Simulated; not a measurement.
# Charge state −2 of O_i (8-fold void) in SiO2 (P3_121)

One charge state (−2) of a self-interstitial in SiO2 (P3_121), run in a cell of 72 host atoms with 1 O put in.

Calculated with an electronic-structure code; plane-wave PAW DFT, r2SCAN; relaxation and single points of a defect supercell at fixed charge in a uniform background.

## 1. The starting structure

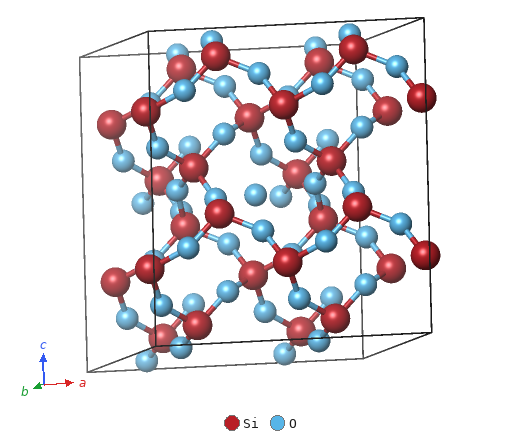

The starting structure, seen from a free direction (silicon red, oxygen blue). Some periodic images of atoms are drawn too.

The cell holds 73 atoms: 24 Si and 49 O. Its edges and angles: a = 9.842 Å, b = 9.842 Å, c = 10.833 Å, α = 90.0°, β = 90.0°, γ = 120.0°. It derives from SiO2 (space group P3_121). Nearest the centre at fractional (1.000, 0.173, 0.083): O73 at 0.00 Å, O54 at 2.26 Å, O6 at 2.26 Å, O59 at 2.27 Å, O7 at 2.27 Å, O13 at 2.39 Å, O44 at 2.39 Å, Si1 at 2.47 Å. The cell carries charge −2.

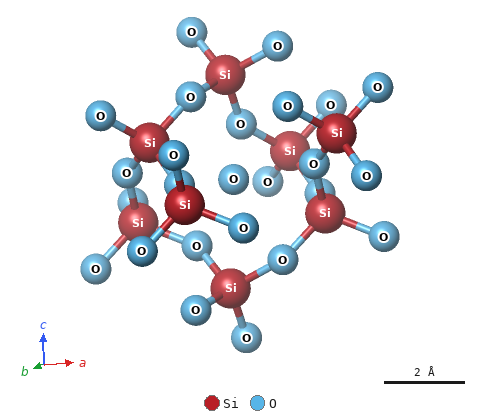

The atoms within 5 Å of the centre.

Screening for the image-charge correction: ε∞ = (2.49, 2.49, 2.52), ε0 = (4.64, 4.64, 4.86), computed on the host (DFPT, PBEsol, on the r2SCAN cell), and a cell off the functional's own equilibrium shifts the ionic part.

The cell's shortest repeat is 9.8 Å.

## 2. Relaxing the atoms, r2SCAN

Random displacements of about 0.05 Å break the site symmetry at the start, so that the relaxation can reach a distorted minimum if there is one. Forces are taken at one point at (¼, ¼, ¼). The cell holds 2 electrons more than the neutral one, with a uniform background that keeps it neutral on the whole.

File qm2.relax/input.yaml:

```yaml
crystal:
  lattice:
    - [9.84220413, 0.0, 0.0]
    - [-4.92110207, 8.52359881, 0.0]
    - [0.0, 0.0, 10.83306953]
  atoms:
    - { symbol: Si, position: [0.26551436, 0.26551436, 0.0] }
    - { symbol: Si, position: [0.0, 0.23448564, 0.33333333] }
    - { symbol: Si, position: [0.23448564, 0.0, 0.16666667] }
    - { symbol: O, position: [0.13451903, 0.2066065, 0.39229212] }
    - { symbol: O, position: [0.2933935, 0.42791253, 0.05895878] }
    - { symbol: O, position: [0.07208747, 0.36548097, 0.22562545] }
    - { symbol: O, position: [0.2066065, 0.13451903, 0.10770788] }
    - { symbol: O, position: [0.36548097, 0.07208747, 0.27437455] }
    - { symbol: O, position: [0.42791253, 0.2933935, 0.44104122] }
    - { symbol: Si, position: [0.26551436, 0.26551436, 0.5] }
    - { symbol: Si, position: [0.0, 0.23448564, 0.83333333] }
    - { symbol: Si, position: [0.23448564, 0.0, 0.66666667] }
    - { symbol: O, position: [0.13451903, 0.2066065, 0.89229212] }
    - { symbol: O, position: [0.2933935, 0.42791253, 0.55895878] }
    - { symbol: O, position: [0.07208747, 0.36548097, 0.72562545] }
    - { symbol: O, position: [0.2066065, 0.13451903, 0.60770788] }
    - { symbol: O, position: [0.36548097, 0.07208747, 0.77437455] }
    - { symbol: O, position: [0.42791253, 0.2933935, 0.94104122] }
    - { symbol: Si, position: [0.26551436, 0.76551436, 0.0] }
    - { symbol: Si, position: [0.0, 0.73448564, 0.33333333] }
    - { symbol: Si, position: [0.23448564, 0.5, 0.16666667] }
    - { symbol: O, position: [0.13451903, 0.7066065, 0.39229212] }
    - { symbol: O, position: [0.2933935, 0.92791253, 0.05895878] }
    - { symbol: O, position: [0.07208747, 0.86548097, 0.22562545] }
    - { symbol: O, position: [0.2066065, 0.63451903, 0.10770788] }
    - { symbol: O, position: [0.36548097, 0.57208747, 0.27437455] }
    - { symbol: O, position: [0.42791253, 0.7933935, 0.44104122] }
    - { symbol: Si, position: [0.26551436, 0.76551436, 0.5] }
    - { symbol: Si, position: [0.0, 0.73448564, 0.83333333] }
    - { symbol: Si, position: [0.23448564, 0.5, 0.66666667] }
    - { symbol: O, position: [0.13451903, 0.7066065, 0.89229212] }
    - { symbol: O, position: [0.2933935, 0.92791253, 0.55895878] }
    - { symbol: O, position: [0.07208747, 0.86548097, 0.72562545] }
    - { symbol: O, position: [0.2066065, 0.63451903, 0.60770788] }
    - { symbol: O, position: [0.36548097, 0.57208747, 0.77437455] }
    - { symbol: O, position: [0.42791253, 0.7933935, 0.94104122] }
    - { symbol: Si, position: [0.76551436, 0.26551436, 0.0] }
    - { symbol: Si, position: [0.5, 0.23448564, 0.33333333] }
    - { symbol: Si, position: [0.73448564, 0.0, 0.16666667] }
    - { symbol: O, position: [0.63451903, 0.2066065, 0.39229212] }
    - { symbol: O, position: [0.7933935, 0.42791253, 0.05895878] }
    - { symbol: O, position: [0.57208747, 0.36548097, 0.22562545] }
    - { symbol: O, position: [0.7066065, 0.13451903, 0.10770788] }
    - { symbol: O, position: [0.86548097, 0.07208747, 0.27437455] }
    - { symbol: O, position: [0.92791253, 0.2933935, 0.44104122] }
    - { symbol: Si, position: [0.76551436, 0.26551436, 0.5] }
    - { symbol: Si, position: [0.5, 0.23448564, 0.83333333] }
    - { symbol: Si, position: [0.73448564, 0.0, 0.66666667] }
    - { symbol: O, position: [0.63451903, 0.2066065, 0.89229212] }
    - { symbol: O, position: [0.7933935, 0.42791253, 0.55895878] }
    - { symbol: O, position: [0.57208747, 0.36548097, 0.72562545] }
    - { symbol: O, position: [0.7066065, 0.13451903, 0.60770788] }
    - { symbol: O, position: [0.86548097, 0.07208747, 0.77437455] }
    - { symbol: O, position: [0.92791253, 0.2933935, 0.94104122] }
    - { symbol: Si, position: [0.76551436, 0.76551436, 0.0] }
    - { symbol: Si, position: [0.5, 0.73448564, 0.33333333] }
    - { symbol: Si, position: [0.73448564, 0.5, 0.16666667] }
    - { symbol: O, position: [0.63451903, 0.7066065, 0.39229212] }
    - { symbol: O, position: [0.7933935, 0.92791253, 0.05895878] }
    - { symbol: O, position: [0.57208747, 0.86548097, 0.22562545] }
    - { symbol: O, position: [0.7066065, 0.63451903, 0.10770788] }
    - { symbol: O, position: [0.86548097, 0.57208747, 0.27437455] }
    - { symbol: O, position: [0.92791253, 0.7933935, 0.44104122] }
    - { symbol: Si, position: [0.76551436, 0.76551436, 0.5] }
    - { symbol: Si, position: [0.5, 0.73448564, 0.83333333] }
    - { symbol: Si, position: [0.73448564, 0.5, 0.66666667] }
    - { symbol: O, position: [0.63451903, 0.7066065, 0.89229212] }
    - { symbol: O, position: [0.7933935, 0.92791253, 0.55895878] }
    - { symbol: O, position: [0.57208747, 0.86548097, 0.72562545] }
    - { symbol: O, position: [0.7066065, 0.63451903, 0.60770788] }
    - { symbol: O, position: [0.86548097, 0.57208747, 0.77437455] }
    - { symbol: O, position: [0.92791253, 0.7933935, 0.94104122] }
    - { symbol: O, position: [1.0, 0.173454, 0.083333] }
  host:
    repeats: [2, 2, 2]
    atoms:
      - { symbol: Si, position: [0.53102872, 0.53102872, 0.0] }
      - { symbol: Si, position: [0.0, 0.46897128, 0.66666667] }
      # ... 7 more atoms of the perfect host
total_charge: -2
basis:
  ecutwfc: 500
  xc_grid: 2
hamiltonian:
  xc: r2scan
  pseudopotentials: { kind: paw, paw: { folder: soft_1 } }
kpoints:
  mp_grid: { grid: [1, 1, 1], shift: [0.25, 0.25, 0.25] }
scf:
  occupations: { method: fixed }
  max_iter: 60
output:
  forces: true
  charged_corrections:
    epsilon: [2.49, 2.49, 2.52]
    static_epsilon: [4.64, 4.64, 4.86]
    defect_position: [1.0, 0.173454, 0.083333]
relax:
  f_tol: 0.02
  max_steps: 80
  random_displacement: { amplitude: 0.05, seed: 1933 }
checkpoint:
  write: "../qm2.relax.run"
  compress: false
  write_wavefunctions: true
  write_every: 100000
```

Started as:

```sh
dft run input.yaml --threads 8 --pin off --max-ram 22609MiB --backend cpu --events-out ev --progress --plain --runs-dir out
```

Numbers of over 12 decimals in the logs are rounded to 6 here.

Output:

```text
[... repeated set-up lines and file paths are left out, and long positions are rounded to six places ...]
Engine: dft, aarch64-unknown-linux-gnu
Pseudopotentials: kind: paw
Pseudopotential: Si, paw, valence charge 4, recommended cutoff 500 eV (meta_gga), soft_1/Si.paw
Pseudopotential: O, paw, valence charge 6, recommended cutoff 500 eV (meta_gga), soft_1/O.paw
Functional definition: r2SCAN
  parameter k0 = 0.174
  parameter k1 = 0.065
  parameter a1 = 4.9479
  exchange = r2scan_x(k0 = k0, k1 = k1, a1 = a1)
  correlation = r2scan_c
Crystal: 73 atoms, lattice volume = 908.797 Å³
Basis set: ecut = 500 eV, 23025 PW (Γ), exchange–correlation on 144×144×160 points (8 copies of the dense FFT grid, shifted against one another)
Bands: 269, of which v1, the nominal top of the filled ones, is band 196 counted from 1 (195 counted from 0)
Symmetry: 1 space group operations
k-points: 1
Non-local potential: Si, projectors of the file, l = 0: 2, l = 1: 2, l = 2: 1
Non-local potential: O, projectors of the file, l = 0: 2, l = 1: 2, l = 2: 1
PAW form: soft (Blöchl's): semilocal exchange-correlation on the pseudo side does not see the compensation charge
PAW frozen core: Si, regenerated for the run's functional (the file was generated under x = pbe(κ = 0.804, μ = 0.219515), c = pbe(β = 0.066725))
PAW frozen core: O, regenerated for the run's functional (the file was generated under x = pbe(κ = 0.804, μ = 0.219515), c = pbe(β = 0.066725))
PAW one-centre angular grid: Si, 302 points (default); XC on 160 Gauss nodes
PAW one-centre angular grid: O, 302 points (default); XC on 160 Gauss nodes
Initial density: superposition of atomic densities (chi_scale 0.1, normalization cell, long waves kept (reshape's long-wave potential 0.19 eV rms))
Initial wavefunctions: pseudopotential atomic-orbital guess
Functional: x = r2scan, c = r2scan; τ floored in thin density (d = 2e-4 eV/Å³)
SCF iter   1: F=—  HF=-43291.289393 eV  |F-HF|=—  |Δ(HF+E_count)|=         —  Δρ=1.24e-1  dr2=1.37e2  dr2_τ=1.59e1  ethr=3.10e-3  ⟨swp⟩=5.0  Hψ=875  notcnv=0  defer=69
preconditioner: auto → Resta (q_TF=auto, 2.372 Å⁻¹)  ε∞=3.0  [insulator: Δε(μ)=3.527 eV  Ē_g=15.080 eV  n_scr=212 (ndim 8)  ℏωp=21.2 eV  f_vac=0.005  ε∞_Penn≈3.0]
SCF iter   2: F=—  HF=-43263.691387 eV  |F-HF|=—  |Δ(HF+E_count)|=    2.76e1  Δρ=6.95e-2  dr2=5.25e1  dr2_τ=5.14e0  ethr=3.10e-3  ⟨swp⟩=4.0  Hψ=631  notcnv=0  defer=71
SCF iter   3: F=—  HF=-43273.847682 eV  |F-HF|=—  |Δ(HF+E_count)|=    1.02e1  Δρ=5.78e-2  dr2=3.41e1  dr2_τ=3.15e0  ethr=3.10e-3  ⟨swp⟩=3.0  Hψ=627  notcnv=0  defer=70
SCF iter   4: F=—  HF=-43268.284386 eV  |F-HF|=—  |Δ(HF+E_count)|=    5.56e0  Δρ=3.24e-2  dr2=1.36e1  dr2_τ=4.40e-1  ethr=3.10e-3  ⟨swp⟩=3.0  Hψ=432  notcnv=0  defer=69
SCF iter   5: F=—  HF=-43268.271143 eV  |F-HF|=—  |Δ(HF+E_count)|=   1.32e-2  Δρ=7.00e-2  dr2=9.51e1  dr2_τ=2.65e0  ethr=3.10e-3  ⟨swp⟩=4.0  Hψ=431  notcnv=0  defer=70  recentre
SCF iter   6: F=—  HF=-43266.712890 eV  |F-HF|=—  |Δ(HF+E_count)|=    1.56e0  Δρ=1.49e-2  dr2=4.92e0  dr2_τ=1.21e-1  ethr=3.10e-3  ⟨swp⟩=2.0  Hψ=428  notcnv=0  defer=70
SCF iter   7: F=—  HF=-43266.497333 eV  |F-HF|=—  |Δ(HF+E_count)|=   2.16e-1  Δρ=1.39e-2  dr2=4.08e0  dr2_τ=1.08e-1  ethr=1.26e-3  ⟨swp⟩=1.0  Hψ=277  notcnv=0  defer=69
SCF iter   8: F=—  HF=-43266.001883 eV  |F-HF|=—  |Δ(HF+E_count)|=   4.95e-1  Δρ=9.02e-3  dr2=1.76e0  dr2_τ=4.46e-2  ethr=1.04e-3  ⟨swp⟩=3.0  Hψ=206  notcnv=0  defer=71
SCF iter   9: F=—  HF=-43265.812755 eV  |F-HF|=—  |Δ(HF+E_count)|=   1.89e-1  Δρ=3.63e-3  dr2=2.77e-1  dr2_τ=6.83e-3  ethr=4.49e-4  ⟨swp⟩=2.0  Hψ=282  notcnv=0  defer=71
SCF iter  10: F=—  HF=-43266.234640 eV  |F-HF|=—  |Δ(HF+E_count)|=   4.22e-1  Δρ=3.83e-2  dr2=2.16e1  dr2_τ=5.64e-1  ethr=7.05e-5  ⟨swp⟩=4.0  Hψ=356  notcnv=0  defer=71  recentre
SCF iter  11: F=—  HF=-43265.996268 eV  |F-HF|=—  |Δ(HF+E_count)|=   2.38e-1  Δρ=3.28e-2  dr2=1.69e1  dr2_τ=4.50e-1  ethr=7.05e-5  ⟨swp⟩=2.0  Hψ=426  notcnv=0  defer=71
SCF iter  12: F=—  HF=-43265.799078 eV  |F-HF|=—  |Δ(HF+E_count)|=   1.97e-1  Δρ=2.38e-3  dr2=3.32e-2  dr2_τ=1.86e-3  ethr=7.05e-5  ⟨swp⟩=3.0  Hψ=353  notcnv=0  defer=71
SCF iter  13: F=—  HF=-43265.831377 eV  |F-HF|=—  |Δ(HF+E_count)|=   3.23e-2  Δρ=5.16e-3  dr2=5.09e-1  dr2_τ=1.40e-2  ethr=8.47e-6  ⟨swp⟩=3.0  Hψ=428  notcnv=0  defer=71  recentre
SCF iter  14: F=—  HF=-43265.831812 eV  |F-HF|=—  |Δ(HF+E_count)|=   4.35e-4  Δρ=5.28e-3  dr2=5.05e-1  dr2_τ=1.35e-2  ethr=8.47e-6  ⟨swp⟩=2.0  Hψ=201  notcnv=0  defer=71
SCF iter  15: F=—  HF=-43265.801816 eV  |F-HF|=—  |Δ(HF+E_count)|=   3.00e-2  Δρ=3.73e-3  dr2=1.27e-1  dr2_τ=3.79e-3  ethr=8.47e-6  ⟨swp⟩=4.0  Hψ=357  notcnv=0  defer=71
SCF iter  16: F=—  HF=-43265.801058 eV  |F-HF|=—  |Δ(HF+E_count)|=   7.58e-4  Δρ=2.61e-3  dr2=7.94e-2  dr2_τ=2.70e-3  ethr=8.47e-6  ⟨swp⟩=2.0  Hψ=427  notcnv=0  defer=71
SCF iter  17: F=—  HF=-43265.800269 eV  |F-HF|=—  |Δ(HF+E_count)|=   7.89e-4  Δρ=2.48e-3  dr2=6.82e-2  dr2_τ=7.30e-4  ethr=8.47e-6  ⟨swp⟩=1.0  Hψ=200  notcnv=0  defer=69
SCF iter  18: F=—  HF=-43265.799511 eV  |F-HF|=—  |Δ(HF+E_count)|=   7.58e-4  Δρ=2.29e-3  dr2=6.13e-2  dr2_τ=1.07e-3  ethr=8.47e-6  ⟨swp⟩=1.0  Hψ=200  notcnv=0  defer=69
[...]
relax step   3: F+E_penalty+E_count = -43273.16896278 eV  Δ(F+E_penalty+E_count) = -4.047e0 eV  max|allowed force component| = 4.190e0 eV/Å  Δτ_max = 0.1948 Å  (7 SCF iters, dr2 threshold 1.00e-4 eV, accepted)
relax step   4: F+E_penalty+E_count = -43274.54352686 eV  Δ(F+E_penalty+E_count) = -1.375e0 eV  max|allowed force component| = 3.353e0 eV/Å  Δτ_max = 0.2000 Å  (7 SCF iters, dr2 threshold 1.00e-4 eV, accepted)
relax step   5: F+E_penalty+E_count = -43275.35658209 eV  Δ(F+E_penalty+E_count) = -8.131e-1 eV  max|allowed force component| = 1.569e0 eV/Å  Δτ_max = 0.2000 Å  (7 SCF iters, dr2 threshold 1.00e-4 eV, accepted)
relax step   6: F+E_penalty+E_count = -43275.87086294 eV  Δ(F+E_penalty+E_count) = -5.143e-1 eV  max|allowed force component| = 1.063e0 eV/Å  Δτ_max = 0.2000 Å  (6 SCF iters, dr2 threshold 1.00e-4 eV, accepted)
relax step   7: F+E_penalty+E_count = -43276.09042241 eV  Δ(F+E_penalty+E_count) = -2.196e-1 eV  max|allowed force component| = 1.544e-1 eV/Å  Δτ_max = 0.1566 Å  (6 SCF iters, dr2 threshold 1.00e-4 eV, accepted)
relax step   8: F+E_penalty+E_count = -43276.10328934 eV  Δ(F+E_penalty+E_count) = -1.287e-2 eV  max|allowed force component| = 4.417e-2 eV/Å  Δτ_max = 0.0619 Å  (8 SCF iters, dr2 threshold 1.49e-6 eV, accepted)
[...]
relax step   9: F+E_penalty+E_count = -43276.10618151 eV  Δ(F+E_penalty+E_count) = -2.892e-3 eV  max|allowed force component| = 1.043e-2 eV/Å  Δτ_max = 0.0239 Å  (8 SCF iters, accepted)
NSCF: frozen V_eff on 1 k-points
the band table was solved once a step of the walk had ended and its energy, with any forces and stress, was formed, with the checks that follow a solve (1478 applications of the Hamiltonian). They found nothing against the state; [...]
iter 1 solved again at ethr=3.53e-12 eV; its pass at ethr=3.10e-3 eV (dr2=1.38e-8 eV) is discarded
SCF iter   1: F=—  HF=-43276.106182 eV  |F-HF|=—  |Δ(HF+E_count)|=         —  Δρ=1.43e-6  dr2=1.36e-8  dr2_τ=1.62e-9  ethr=3.53e-12  ⟨swp⟩=2.0  Hψ=944  notcnv=0
SCF iter   2: F=-43276.106182 eV  HF=-43276.106182 eV  |F-HF|=1.31e-10  |Δ(HF+E_count)|=  6.98e-10  Δρ=6.74e-7  dr2=3.40e-9  dr2_τ=2.27e-10  ethr=3.47e-12  ⟨swp⟩=3.0  Hψ=616  notcnv=0
SCF 10 converged in 2 iterations: F = -43276.106182 eV  dr2 = 3.40e-9
NSCF: frozen V_eff on 1 k-points
the band table was solved once a step of the walk had ended and its energy, with any forces and stress, was formed, with the checks that follow a solve (927 applications of the Hamiltonian). They found nothing against the state; [...]
SCF converged after 2 iterations
Free energy (F): -43276.106182 eV
Harris-Foulkes:  -43276.106182 eV  (|F-HF|=1.31e-10)
Internal energy: -43276.106182 eV  (E = F + TS)
E sigma→0 (E₀):  -43276.106182 eV
Fermi energy:    4.132727 eV
--- Per-component energies (eV) ---
  E_band       = -1898.249712
  E_kinetic    = 9610.507308
  E_local      = -23964.284958  (includes V_loc(G=0)·N_el)
  E_nonlocal   = 3048.818566
  E_hartree    = 8843.057339
  E_xc         = -4814.470529
  E_vxc        = -6355.757154  (∫ρ·V_xc dr)
  E_paw        = -20573.193229  (= ΣΔE_a)
  E_vpaw       = -2320.328852  (= ΣTr[D̂ρ^β])
  E_aug_tail   = 0.013940  (compensation charges beyond the density's cutoff)
  E_vtau       = 396.666842  (kinetic-family band-sum trace: ∫τ·v_τ [+ j·A + Jᵃ·Aᵃ] dr)
  E_ewald      = -15423.155107
  E_core_change = -3.399510  (= ΣΔE_core)
  E_smearing   = -0.000000  (= −TS)
  E_closure    = 0.000000  (closes the sum)
  E_deformation_potential = -23.917974  (in the stress; not in F)
  Σ components = -43276.106182   (vs F -43276.106182, Δ=0.00e0)
--- Forces (eV/Å), atoms counted from 1 ---
  atom   1  Si    -0.00029740     0.01042169    -0.00507053
  atom   2  Si     0.00065799    -0.00190881     0.00181555
  [... 2 atoms left out ...]
  atom   5  O      0.00178971    -0.00960809    -0.00449859
  atom   6  O      0.00128051     0.00608539    -0.00185341
  atom   7  O     -0.00005992    -0.00682063     0.00006062
  [... 5 atoms left out ...]
  atom  13  O     -0.00365925    -0.00415411    -0.00044125
  [... 25 atoms left out ...]
  atom  39  Si    -0.00363144    -0.00010614     0.00288999
  [... 4 atoms left out ...]
  atom  44  O     -0.00277702    -0.00378006    -0.00421017
  [... 9 atoms left out ...]
  atom  54  O     -0.00085385     0.00336590    -0.00240975
  [... 4 atoms left out ...]
  atom  59  O     -0.00074205     0.00007486    -0.00055691
  [... 13 atoms left out ...]
  atom  73  O      0.00013583     0.00409997     0.00165355
  max |Σ_I F_I| component: 2.82e-4 eV/Å
--- Charged-cell corrections in eV (Makov–Payne, q = -2.000 e, ε = [4.640, 4.640, 4.860]) ---
  F (periodic)     = -43276.106182  (uncorrected; the corrections below are reported, never added to it)
  E_corr1          = +1.791898  (monopole, q²α_M/2ε̄L, of the cell on which ε is isotropic)
  F Makov-Payne    = -43274.314284  (F + E_corr1; no measured alignment; for a localised charge, not one spread in a band: unchecked)
  no potential alignment in this run, which stands beside a crystal: run the host's input off dft write-host-input, and read the two finished runs by dft place-levels (neither reads a slab, a wire or a sheet, whose cell leaves a vacuum)
--- Band table (eV) ---
  k-point 0: bands = ["-18.2903", "-18.1639", "-18.1306", "-18.0508", [... 261 left out ...] "15.0504", "15.1064", "15.1349", "15.2054"]
--- Relaxed structure (9 steps of the walk, 9 accepted, 0 SCFs on fresh bases) ---
  F+E_penalty+E_count = -43276.10618151 eV   max|allowed force component| = 1.043e-2 eV/Å
  atoms:
    - { symbol: Si, position: [0.181050, 0.239572, 0.024442] }
    - { symbol: Si, position: [0.012065, 0.256673, 0.349073] }
    [... 2 atoms left out ...]
    - { symbol: O, position: [0.274070, 0.422744, 0.074259] }
    - { symbol: O, position: [0.094352, 0.415379, 0.268943] }
    - { symbol: O, position: [0.199347, 0.121400, 0.122341] }
    [... 5 atoms left out ...]
    - { symbol: O, position: [0.118439, 0.216561, 0.878974] }
    [... 25 atoms left out ...]
    - { symbol: Si, position: [0.818918, 0.058219, 0.141648] }
    [... 4 atoms left out ...]
    - { symbol: O, position: [0.880956, 0.099003, 0.287131] }
    [... 9 atoms left out ...]
    - { symbol: O, position: [0.905261, 0.320067, 0.896602] }
    [... 4 atoms left out ...]
    - { symbol: O, position: [0.801875, 0.921681, 0.044463] }
    [... 13 atoms left out ...]
    - { symbol: O, position: [0.999991, 0.191365, 0.083108] }
```

The job ended after 9 min (8 threads of Arm Neoverse V2, shared host; peak memory 2.2 GiB).

[end of part 1 of 2]

[Logs are printed without paths, hosts, clocks, repeated set-up lines and the standing remarks that a program may print on its own settings, such as how far it seeks lower states.]

[Hosts, paths, dates, database ids (printed as entryN), source tags and the programs' standing remarks are cut or masked in the printed files.]

[A defect's name tells the site on which it was built; relaxed atoms can leave that site.]

[For some hosts the program warned that the k-mesh of the response run may be too coarse for force constants and the static dielectric constant; such warnings are not shown here.]
